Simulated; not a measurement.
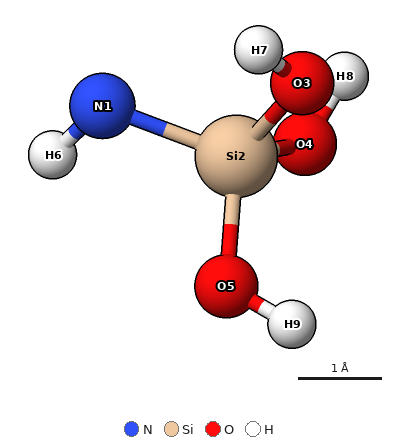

The input geometry (ball-and-stick view, seen at a tilt; atoms are numbered from 1 in the order of the input).

# SiNH4O3: molecular dynamics (part 1 of 2)

The run: molecular dynamics of SiNH4O3, multiplicity 2, SMILES [NH][Si](O)(O)O. Method and program: UKS PBE-d4/def2-SVP.

The geometry comes from this level: PBE0-D4/def2-TZVP. Figures and captions count atoms from 1; the log counts them from 0 in places.

Input:
```yaml
crystal:
  periodic: [false, false, false]
  atoms:
    - {symbol: N, position_ang: [-0.979146, -0.687346, -1.235970]}
    - {symbol: Si, position_ang: [-0.011934, 0.010377, 0.033120]}
    - {symbol: O, position_ang: [1.553751, 0.004907, -0.439738]}
    - {symbol: O, position_ang: [-0.084147, -0.865022, 1.408761]}
    - {symbol: O, position_ang: [-0.600041, 1.504168, 0.309030]}
    - {symbol: H, position_ang: [-1.983145, -0.586275, -1.077154]}
    - {symbol: H, position_ang: [1.718468, 0.041015, -1.383007]}
    - {symbol: H, position_ang: [0.566528, -1.562939, 1.500846]}
    - {symbol: H, position_ang: [-0.091837, 2.094816, 0.867113]}
basis:
  gaussian: {orbitals: def2-SVP}
magnetization: {spin_polarized: true, initial_magnetization: 1}
hamiltonian: {xc: {name: PBE}, dispersion: d4}
md: {timestep: 0.5 fs, n_steps: 30, ensemble: nvt_langevin, temperature: 500, initial_velocities: maxwell_boltzmann, friction: 0.01, seed: 104}
```

Hardware: 4 threads of Arm Neoverse V2, 23 GiB of memory available, shared host.

Launch command:
```bash
dft run in.yaml --threads 4 --pin off --events-out ev --progress --plain --max-ram 10444MiB
```

What the program printed:
```
Functional definition: PBE
  name "PBE"
  cite "Perdew, Burke & Ernzerhof, Phys. Rev. Lett. 77, 3865 (1996) doi:10.1103/PhysRevLett.77.3865"
  parent pbe
  parameter kappa = 0.804
  parameter beta = 0.06672455060314922
  exchange = pbe_x(kappa = kappa, mu = beta*pi^2/3)
  correlation = pbe_c(beta = beta)
1029 factors; their error is unknown
mean field evaluation 1: about -15540.1853 eV, gradient 6.6e1 eV
mean field evaluation 2: about -15508.6912 eV, gradient 1.1e2 eV
mean field evaluation 4: about -15555.1547 eV, gradient 6.1e0 eV
mean field evaluation 8: about -15555.3149 eV, gradient 1.7e-1 eV
mean field evaluation 16: about -15555.2591 eV, gradient 2.8e-4 eV
mean field -15555.25905249 eV, -571.6452264459 hartree, gradient 4.1e-5 eV, S^2 0.752305; 3 other end points of the search recorded, 0 dependent functions left out
the calculation of the forces begins
reference -15555.25908215 eV, -571.6452275358 hartree; 25, 24 occupied and 69, 70 virtual orbitals, 1029 factors
md step     0: t =     0.00 fs  T =   444.4 K  F+E_penalty+E_count = -15555.44379182 eV  E_kin = 0.517040 eV  (62 SCF iters)
these checks for a lower state are left out or cut short: starts, cluster_reference, orbital_swaps, neighbouring_geometries, increment
1029 factors; their error is unknown
mean field evaluation 32: about -15555.2649 eV, gradient 9.5e-2 eV
mean field -15555.26492045 eV, -571.6454420894 hartree, gradient 1.2e-5 eV, S^2 0.752320; 0 other end points of the search recorded, 0 dependent functions left out
the calculation of the forces begins
reference -15555.26495021 eV, -571.6454431829 hartree; 25, 24 occupied and 69, 70 virtual orbitals, 1029 factors
md step     1: t =     0.50 fs  T =   460.5 K  F+E_penalty+E_count = -15555.44961119 eV  E_kin = 0.535672 eV  (33 SCF iters, 3 dispersion substeps)
[... from here on the SCF iterations and repeated set-up lines of each step are left out, up to the last step ...]
md step     2: t =     1.00 fs  T =   459.2 K  F+E_penalty+E_count = -15555.44058778 eV  E_kin = 0.534192 eV  (34 SCF iters, 3 dispersion substeps)
md step     3: t =     1.50 fs  T =   478.7 K  F+E_penalty+E_count = -15555.41908281 eV  E_kin = 0.556873 eV  (33 SCF iters, 3 dispersion substeps)
md step     4: t =     2.00 fs  T =   447.6 K  F+E_penalty+E_count = -15555.39617638 eV  E_kin = 0.520767 eV  (34 SCF iters, 3 dispersion substeps)
md step     5: t =     2.50 fs  T =   460.3 K  F+E_penalty+E_count = -15555.38196046 eV  E_kin = 0.535442 eV  (34 SCF iters, 3 dispersion substeps)
md step     6: t =     3.00 fs  T =   477.7 K  F+E_penalty+E_count = -15555.37480867 eV  E_kin = 0.555737 eV  (34 SCF iters, 3 dispersion substeps)
md step     7: t =     3.50 fs  T =   461.1 K  F+E_penalty+E_count = -15555.37012119 eV  E_kin = 0.536390 eV  (34 SCF iters, 3 dispersion substeps)
md step     8: t =     4.00 fs  T =   441.9 K  F+E_penalty+E_count = -15555.36491879 eV  E_kin = 0.514086 eV  (34 SCF iters, 3 dispersion substeps)
md step     9: t =     4.50 fs  T =   432.2 K  F+E_penalty+E_count = -15555.35520392 eV  E_kin = 0.502801 eV  (34 SCF iters, 3 dispersion substeps)
md step    10: t =     5.00 fs  T =   413.2 K  F+E_penalty+E_count = -15555.34015420 eV  E_kin = 0.480735 eV  (34 SCF iters, 3 dispersion substeps)
md step    11: t =     5.50 fs  T =   392.8 K  F+E_penalty+E_count = -15555.32114802 eV  E_kin = 0.456932 eV  (33 SCF iters, 3 dispersion substeps)
md step    12: t =     6.00 fs  T =   378.1 K  F+E_penalty+E_count = -15555.29952059 eV  E_kin = 0.439854 eV  (35 SCF iters, 3 dispersion substeps)
md step    13: t =     6.50 fs  T =   384.1 K  F+E_penalty+E_count = -15555.27558029 eV  E_kin = 0.446857 eV  (36 SCF iters, 3 dispersion substeps)
md step    14: t =     7.00 fs  T =   361.0 K  F+E_penalty+E_count = -15555.25001904 eV  E_kin = 0.419939 eV  (36 SCF iters, 3 dispersion substeps)
md step    15: t =     7.50 fs  T =   355.2 K  F+E_penalty+E_count = -15555.22530708 eV  E_kin = 0.413189 eV  (37 SCF iters, 3 dispersion substeps)
md step    16: t =     8.00 fs  T =   365.0 K  F+E_penalty+E_count = -15555.21016141 eV  E_kin = 0.424570 eV  (37 SCF iters, 3 dispersion substeps)
md step    17: t =     8.50 fs  T =   337.9 K  F+E_penalty+E_count = -15555.20606650 eV  E_kin = 0.393035 eV  (36 SCF iters, 3 dispersion substeps)
md step    18: t =     9.00 fs  T =   335.8 K  F+E_penalty+E_count = -15555.20610476 eV  E_kin = 0.390640 eV  (39 SCF iters, 3 dispersion substeps)
md step    19: t =     9.50 fs  T =   315.0 K  F+E_penalty+E_count = -15555.20339285 eV  E_kin = 0.366480 eV  (38 SCF iters, 3 dispersion substeps)
md step    20: t =    10.00 fs  T =   307.5 K  F+E_penalty+E_count = -15555.19296237 eV  E_kin = 0.357751 eV  (39 SCF iters, 3 dispersion substeps)
md step    21: t =    10.50 fs  T =   281.3 K  F+E_penalty+E_count = -15555.17539435 eV  E_kin = 0.327284 eV  (39 SCF iters, 3 dispersion substeps)
md step    22: t =    11.00 fs  T =   276.2 K  F+E_penalty+E_count = -15555.15323599 eV  E_kin = 0.321259 eV  (38 SCF iters, 3 dispersion substeps)
md step    23: t =    11.50 fs  T =   231.9 K  F+E_penalty+E_count = -15555.13130915 eV  E_kin = 0.269822 eV  (38 SCF iters, 3 dispersion substeps)
md step    24: t =    12.00 fs  T =   234.5 K  F+E_penalty+E_count = -15555.11666917 eV  E_kin = 0.272795 eV  (37 SCF iters, 3 dispersion substeps)
md step    25: t =    12.50 fs  T =   249.1 K  F+E_penalty+E_count = -15555.11306593 eV  E_kin = 0.289781 eV  (37 SCF iters, 3 dispersion substeps)
md step    26: t =    13.00 fs  T =   256.0 K  F+E_penalty+E_count = -15555.12157097 eV  E_kin = 0.297821 eV  (38 SCF iters, 3 dispersion substeps)
md step    27: t =    13.50 fs  T =   270.5 K  F+E_penalty+E_count = -15555.14159379 eV  E_kin = 0.314690 eV  (38 SCF iters, 3 dispersion substeps)
md step    28: t =    14.00 fs  T =   280.5 K  F+E_penalty+E_count = -15555.16678486 eV  E_kin = 0.326310 eV  (38 SCF iters, 3 dispersion substeps)
md step    29: t =    14.50 fs  T =   310.9 K  F+E_penalty+E_count = -15555.18822356 eV  E_kin = 0.361701 eV  (38 SCF iters, 3 dispersion substeps)
these checks for a lower state are left out or cut short: starts, cluster_reference, orbital_swaps, neighbouring_geometries, increment
1029 factors; their error is unknown
mean field -15555.01715931 eV, -571.6363370352 hartree, gradient 2.2e-5 eV, S^2 0.752539; 0 other end points of the search recorded, 0 dependent functions left out
the calculation of the forces begins
reference -15555.01718958 eV, -571.6363381476 hartree; 25, 24 occupied and 69, 70 virtual orbitals, 1029 factors
1029 factors; their error is unknown
mean field evaluation 256: about -15555.0172 eV, gradient 8.9e-4 eV
mean field -15555.01715931 eV, -571.6363370352 hartree, gradient 2.3e-5 eV, S^2 0.752539; 4 other end points of the search recorded, 0 dependent functions left out
the calculation of the forces begins
reference -15555.01718958 eV, -571.6363381476 hartree; 25, 24 occupied and 69, 70 virtual orbitals, 1029 factors
md step    30: t =    15.00 fs  T =   323.9 K  F+E_penalty+E_count = -15555.19853862 eV  E_kin = 0.376792 eV  (72 SCF iters, 3 dispersion substeps)
```

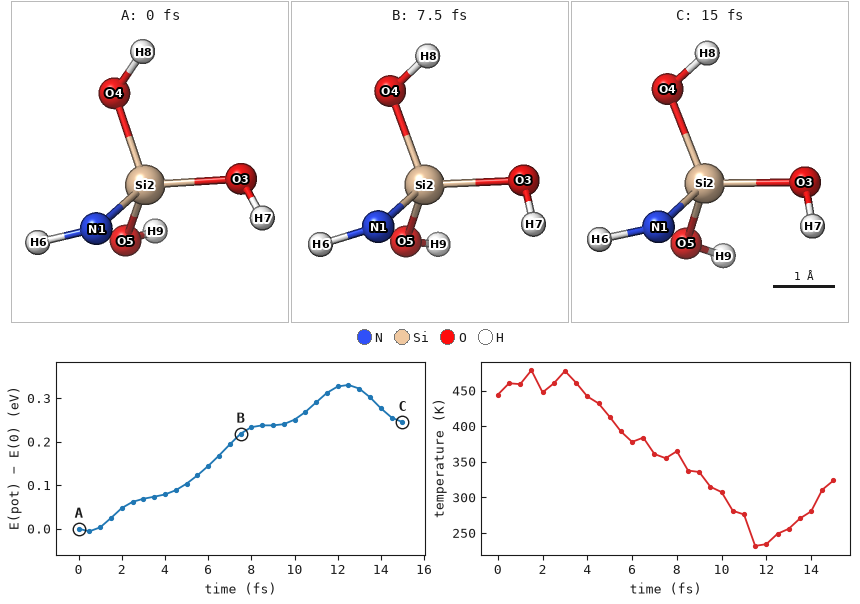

Frames of the molecular dynamics (ball-and-stick, seen at a tilt) above the curves, on which the letters mark them. The trajectory kept here has 31 frames over 15 fs. The temperature starts at 444 K, ranges from 232 to 479 K and averages 296 K over the second half. The potential energy ends 0.245 eV above its first value. After an unweighted best fit of the last frame on the first, the root-mean-square displacement is 0.17 Å, and H9 has moved furthest (0.29 Å).

```
Total energy: -15555.19856889 eV, -571.6430037144 hartree
Atom 0 at    -0.980199    -0.614165    -1.184773 Å, force    -0.063490    -0.523748    -1.289305 eV/Å
Atom 1 at    -0.019290    -0.014239     0.061963 Å, force     0.435827     1.993768     1.340691 eV/Å
Atom 2 at     1.585830     0.005120    -0.527395 Å, force    -0.897445    -0.097217     0.409880 eV/Å
Atom 3 at    -0.179595    -0.996425     1.448465 Å, force     0.114573     0.895383    -0.961270 eV/Å
Atom 4 at    -0.565238     1.586861     0.386696 Å, force     0.466757    -0.587703     0.050185 eV/Å
Atom 5 at    -1.985487    -0.759411    -1.231027 Å, force    -0.499177     0.095172     0.281114 eV/Å
Atom 6 at     1.491879     0.054145    -1.502277 Å, force     0.156465    -0.132153     0.151933 eV/Å
Atom 7 at     0.611704    -1.547470     1.465587 Å, force     0.492204    -0.540202     0.304956 eV/Å
Atom 8 at    -0.015197     2.373431     0.637616 Å, force    -0.205715    -1.103299    -0.288183 eV/Å
Dipole moment:     0.118010     0.054050    -0.116268 e Å
```

Trajectory as extended XYZ (Å, eV, eV/Å), 22 of the 31 frames kept, from step=0 to step=30:
```
9
Properties=species:S:1:pos:R:3:forces:R:3 step=0 time_fs=0.0 energy=-15555.44379 temperature=444.4
N    -0.9791   -0.6873   -1.2360    0.3971  -0.3254  -0.4461
Si   -0.0119    0.0104    0.0331   -0.3505  -0.1869  -0.6586
O     1.5538    0.0049   -0.4397    1.0186  -0.0307   0.3878
O    -0.0841   -0.8650    1.4088   -0.5496  -0.1708   0.9858
O    -0.6000    1.5042    0.3090   -0.8347   0.6634  -0.1491
H    -1.9831   -0.5863   -1.0772   -0.6420   0.1003   0.1080
H     1.7185    0.0410   -1.3830    0.0862   0.0093  -0.6858
H     0.5665   -1.5629    1.5008    0.4871  -0.5061   0.0578
H    -0.0918    2.0948    0.8671    0.3877   0.4469   0.4001
9
Properties=species:S:1:pos:R:3:forces:R:3 step=1 time_fs=0.5 energy=-15555.44961 temperature=460.5
N    -0.9771   -0.6836   -1.2312   -0.0414  -0.3702  -0.5356
Si   -0.0128    0.0091    0.0325   -0.2269  -0.0275  -0.4962
O     1.5562    0.0052   -0.4435    0.9373  -0.0295   0.1797
O    -0.0880   -0.8681    1.4093   -0.1641  -0.5402   0.9827
O    -0.5978    1.5057    0.3117   -1.1106   0.2307  -0.4923
H    -1.9924   -0.5899   -1.0874   -0.2633   0.0763   0.0741
H     1.7059    0.0450   -1.3941    0.0511  -0.0047  -0.4432
H     0.5804   -1.5639    1.4979    0.1265  -0.1240   0.0127
H    -0.1013    2.1012    0.8577    0.6914   0.7893   0.7181
9
Properties=species:S:1:pos:R:3:forces:R:3 step=3 time_fs=1.5 energy=-15555.41908 temperature=478.7
N    -0.9724   -0.6754   -1.2215   -0.9161  -0.4895  -0.7706
Si   -0.0146    0.0066    0.0312    0.0274   0.2716  -0.1228
O     1.5611    0.0054   -0.4502    0.8104  -0.0081  -0.4964
O    -0.0962   -0.8746    1.4115    0.6214  -1.2098   0.9315
O    -0.5934    1.5092    0.3169   -1.4857  -0.4520  -0.9684
H    -2.0104   -0.5983   -1.1102    0.4703   0.0470   0.0430
H     1.6818    0.0533   -1.4204   -0.0348  -0.0507   0.3037
H     0.6091   -1.5670    1.4931   -0.6118   0.5950  -0.0657
H    -0.1129    2.1158    0.8414    1.1189   1.2965   1.1458
9
Properties=species:S:1:pos:R:3:forces:R:3 step=4 time_fs=2.0 energy=-15555.39618 temperature=447.6
N    -0.9699   -0.6708   -1.2170   -1.2694  -0.5634  -0.9131
Si   -0.0153    0.0056    0.0307    0.1529   0.4099   0.0841
O     1.5635    0.0055   -0.4533    0.7401   0.0077  -0.8366
O    -0.1002   -0.8784    1.4129    0.9257  -1.4178   0.8698
O    -0.5916    1.5109    0.3193   -1.4816  -0.5436  -0.9819
H    -2.0168   -0.6030   -1.1220    0.7443   0.0456   0.0491
H     1.6687    0.0578   -1.4337   -0.0576  -0.0782   0.6765
H     0.6220   -1.5669    1.4904   -0.8905   0.8353  -0.0829
H    -0.1143    2.1266    0.8355    1.1361   1.3044   1.1349
9
Properties=species:S:1:pos:R:3:forces:R:3 step=6 time_fs=3.0 energy=-15555.37481 temperature=477.7
N    -0.9651   -0.6616   -1.2085   -1.6970  -0.7274  -1.2223
Si   -0.0170    0.0035    0.0297    0.4151   0.6663   0.5183
O     1.5681    0.0056   -0.4596    0.5436   0.0355  -1.2864
O    -0.1086   -0.8868    1.4162    1.2450  -1.5072   0.6634
O    -0.5887    1.5142    0.3239   -0.9917  -0.0251  -0.4742
H    -2.0211   -0.6137   -1.1461    0.9988   0.0654   0.0907
H     1.6404    0.0675   -1.4554   -0.0409  -0.1303   1.1898
H     0.6400   -1.5608    1.4812   -1.1461   0.9917  -0.0549
H    -0.1067    2.1565    0.8321    0.6731   0.6311   0.5756
9
Properties=species:S:1:pos:R:3:forces:R:3 step=7 time_fs=3.5 energy=-15555.37012 temperature=461.1
N    -0.9631   -0.6574   -1.2043   -1.7716  -0.8100  -1.3764
Si   -0.0178    0.0023    0.0291    0.5498   0.7847   0.7391
O     1.5705    0.0053   -0.4631    0.4181   0.0474  -1.3836
O    -0.1124   -0.8916    1.4179    1.2527  -1.4007   0.5257
O    -0.5877    1.5156    0.3262   -0.6216   0.4274  -0.0964
H    -2.0190   -0.6194   -1.1576    0.9826   0.0806   0.1167
H     1.6258    0.0727   -1.4634   -0.0078  -0.1529   1.3183
H     0.6444   -1.5553    1.4746   -1.1161   0.9202  -0.0146
H    -0.0985    2.1745    0.8318    0.3138   0.1033   0.1712
```

Time and hardware: the run behind this (9 atoms in its input) took 40 s (wall time) on 4 threads of Arm Neoverse V2. The machine was shared, and the program was a development build.
